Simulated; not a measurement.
# TiPt: crystal structure

TiPt, orthorhombic, space group Pmma (No. 51), a = 4.575 Å, b = 2.739 Å and c = 4.824 Å. Cell and atoms were relaxed with PBEsol.

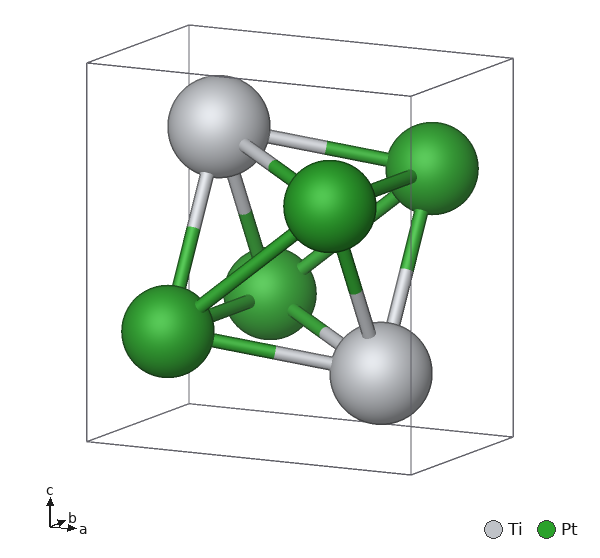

The picture shows more atoms than one cell owns: a corner is shared by eight cells, an edge by four and a face by two. That gives:

| element | place | drawn | share of each | atoms |
| --- | --- | --- | --- | --- |
| Ti | inside | 2 | 1 | 2 |
| Pt | on a face | 4 | 1/2 | 2 |

So the cell holds 2 Ti and 2 Pt, which is two formula units of TiPt.

Its volume is 60.44 Å³ and the atoms in it weigh 485.90 u, so the density is 485.90 × 1.6605 / 60.44 = 13.35 g/cm³.

Measured cost: 2.7 min on 4 threads of Arm Neoverse V2, shared host (cell relaxation, PBEsol, TiPt, 4 atoms, k-mesh 14×10×10, cutoff 420 eV).
